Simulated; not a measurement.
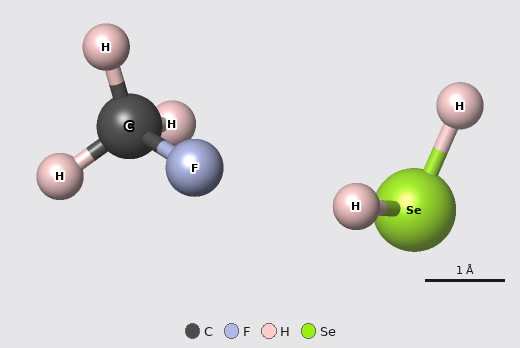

Fig. 1: The structure as given in the input (ball-and-stick view, seen at a tilt). Bond lengths as drawn: C–F 1.38 Å, C–H 1.09 Å and H–Se 1.47 Å.

## Single-point calculation, with input and output: CH₅FSe

CH₅FSe, SMILES CF.[SeH2], computed with RKS PBE0-D4/def2-TZVPPD.

The geometry is a complex of two molecules. The geometry comes from this level: PBE0-D4/def2-TZVP.

Input:
```yaml
crystal:
  periodic: [false, false, false]
  atoms:
    - {symbol: C, position_ang: [0.004015, -0.065947, -1.410773]}
    - {symbol: F, position_ang: [-0.787273, 0.863749, -0.762773]}
    - {symbol: H, position_ang: [0.793135, 0.460232, -1.951388]}
    - {symbol: H, position_ang: [-0.616955, -0.629914, -2.109438]}
    - {symbol: H, position_ang: [0.438566, -0.736685, -0.666715]}
    - {symbol: Se, position_ang: [-0.164256, -0.557288, 2.557797]}
    - {symbol: H, position_ang: [-0.671457, 0.371080, 1.540158]}
    - {symbol: H, position_ang: [1.004124, 0.294872, 2.803031]}
basis:
  gaussian: {orbitals: "def2-TZVPPD.json"}
hamiltonian: {xc: pbe0, dispersion: d4}
output: {orbitals: {seedname: orbitals}}
```

Hardware: 4 threads of Intel Xeon, 31 GiB of memory available, shared host.

Launch command:
```bash
dft run in.yaml --threads 4 --pin off --events-out ev --progress --plain --max-ram 9574MiB
```

The program's output:
```
Functional definition: PBE0
  name "PBE0"
  cite "Adamo & Barone, J. Chem. Phys. 110, 6158 (1999) doi:10.1063/1.478522"
  cite "Perdew, Burke & Ernzerhof, Phys. Rev. Lett. 77, 3865 (1996) doi:10.1103/PhysRevLett.77.3865"
  parent pbe
  parameter a = 0.25
  parameter kappa = 0.804
  parameter beta = 0.06672455060314922
  exchange = (1 - a)*pbe_x(kappa = kappa, mu = beta*pi^2/3) + a*exact_x
  correlation = pbe_c(beta = beta)
1119 factors; their error is unknown
mean field evaluation 1: about -69172.2585 eV, gradient 3.2e1 eV
mean field evaluation 2: about -69172.4503 eV, gradient 3.1e1 eV
mean field evaluation 4: about -69174.3791 eV, gradient 1.8e0 eV
mean field evaluation 8: about -69174.3810 eV, gradient 2.8e-2 eV
mean field evaluation 16: about -69174.6682 eV, gradient 3.1e-5 eV
mean field -69174.66824063 eV, -2542.1221695688 hartree, gradient 3.1e-5 eV, S^2 0.000000; 0 other end points of the search recorded, 0 dependent functions left out
reference -69174.66828555 eV, -2542.1221712196 hartree; 27, 27 occupied and 192, 192 virtual orbitals, 1119 factors
Total energy: -69174.73914265 eV, -2542.1247751702 hartree
```

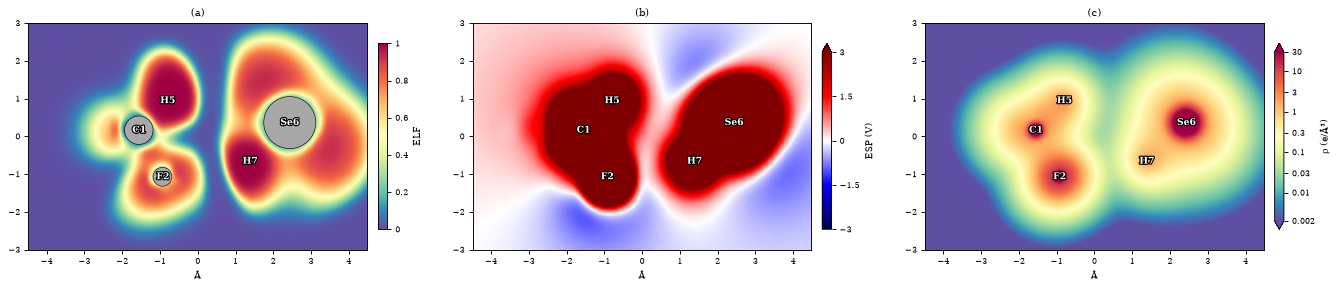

Fig. 2: (a) ELF; (b) molecular electrostatic potential; (c) electron density on the plane of atoms F2, C1 and H5. Grey discs, where drawn, cover atomic cores. Atoms in the plane: C, F, H and Se. C–F (1.38 Å): ρ is about 2.1 e/Å³ halfway, with its minimum of 1.6 e/Å³ about 0.5 Å from C; the ELF peaks at about 0.85 between the atoms, which marks a shared but strongly polarised pair. Se–H (1.47 Å): ρ at the midpoint is about 1.4 e/Å³, with its minimum of 1.2 e/Å³ about 0.9 Å from Se; the ELF climbs to about 1 towards the hydrogen.

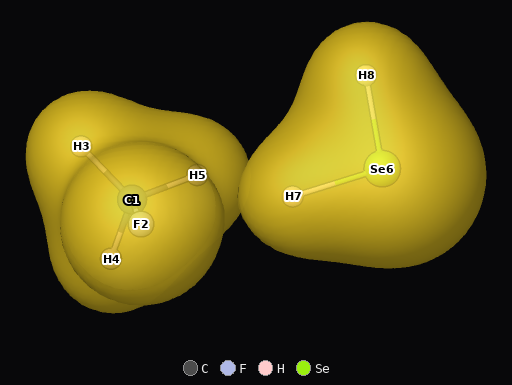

Fig. 3: Isosurface of the electron density at 0.08 e/Å³ (yellow), seen at a tilt. At this value the surface falls into two separate pieces. It is pinched off along the F···H (2.36 Å) contacts. On the grid the lowest density along these lines, outside the cores, is 0.07 e/Å³ (F···H, 2.36 Å), 1.6 e/Å³ (C–F, 1.38 Å), 2 e/Å³ (C–H, 1.09 Å) and 1.2 e/Å³ (Se–H, 1.47 Å).

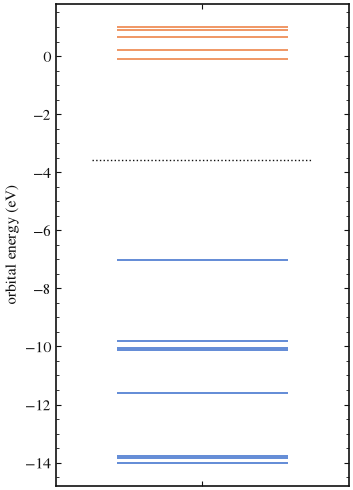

Fig. 4: Orbital energies near the frontier; the dotted line parts filled from empty levels, and levels within 0.02 eV of each other stand side by side. Highest filled −7.04 eV, lowest empty −0.09 eV, 6.95 eV apart.

Results in brief:

| quantity | value |
| --- | --- |
| outcome | converged |
| total energy | −69174.7391 eV |
| mean-field energy | −69174.6683 eV |
| dispersion energy | −0.0709 eV |
| SCF solution under orbital rotations | stable |
| HOMO | −7.04 eV |
| LUMO | −0.09 eV |
| wall time | 1.1 s (CPU time 4.1 s) |
| peak memory | 0.47 GiB |
